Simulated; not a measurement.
# Formation energy of Cu_B in BP

Cu on a B site (Cu_B) in BP (F4̄3m), in a supercell of 54 atoms. The total energies were computed with r²SCAN. Formation energies are given with chemical potentials of the pure elements. For B that is the B-rich limit. Other conditions shift all charge states alike, by an amount that depends on the compounds of Cu too. Each straight piece belongs to one charge state, whose charge is the slope; dots mark the transition levels.

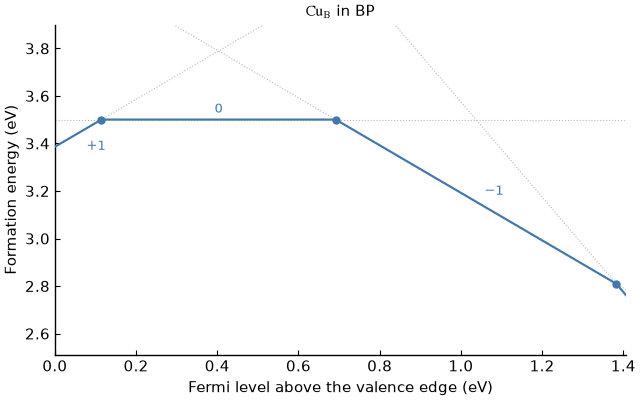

**Which charge state is the lowest with the Fermi level 0.6 eV above the valence edge, and what does the defect cost there?** 0, at 3.50 eV.

**Where is the level ε(−1/−2)?** 1.38 eV above the valence edge, which is 0.02 eV below the conduction edge.

Levels within about 0.2 eV of a band edge can't be told from shallow ones in a cell of 54 atoms. Charge states from +1 to −2 were run. The corrections for finite cell size reach 0.54 eV. The gap is 1.41 eV in r²SCAN, as a rule still less than the measured one. Cu is taken from the pure element. If one of its compounds is more stable under these conditions, the defect costs more, by the same amount in every charge state.

Wall times in the study that this comes from, which may hold more runs than are used here, all on 4 threads of Arm Neoverse V1, shared host:

| run | level | formula | atoms | charge | k-mesh | cutoff | runs | wall time |
| --- | --- | --- | --- | --- | --- | --- | --- | --- |
| relaxation of atoms | r2SCAN | CuB26P27 | 54 | -2 to 0 | 2×2×2 | 500 eV | 2 | 3.1 to 3.9 min each |
| relaxation of atoms | r2SCAN, spin-polarised | CuB26P27 | 54 | -2 to +1 | 2×2×2 | 500 eV | 5 | 6.2 to 9.2 min each |
| relaxation of atoms | r2SCAN | BP | 2 | 0 | 6×6×6 | 500 eV | 1 | 1.2 s |
| SCF, from a saved state | r2SCAN | CuB26P27 | 54 | -2 to 0 | 2×2×2 | 500 eV | 7 | 26 s to 18 min each |
| SCF and fields at the nuclei, from a saved state | r2SCAN, spin-polarised | CuB26P27 | 54 | -2 to +1 | 2×2×2 | 500 eV | 5 | 59 to 67 s each |
| SCF and bands | r2SCAN | BP | 2 | 0 | 6×6×6 | 500 eV | 1 | 2 s |
| place-levels (post-processing) | r2SCAN | CuB26P27 | 54 | 0 | – | – | 1 | 0.78 s |

Each time is that of one step. Some steps read the files of earlier runs, which need not all be listed here.
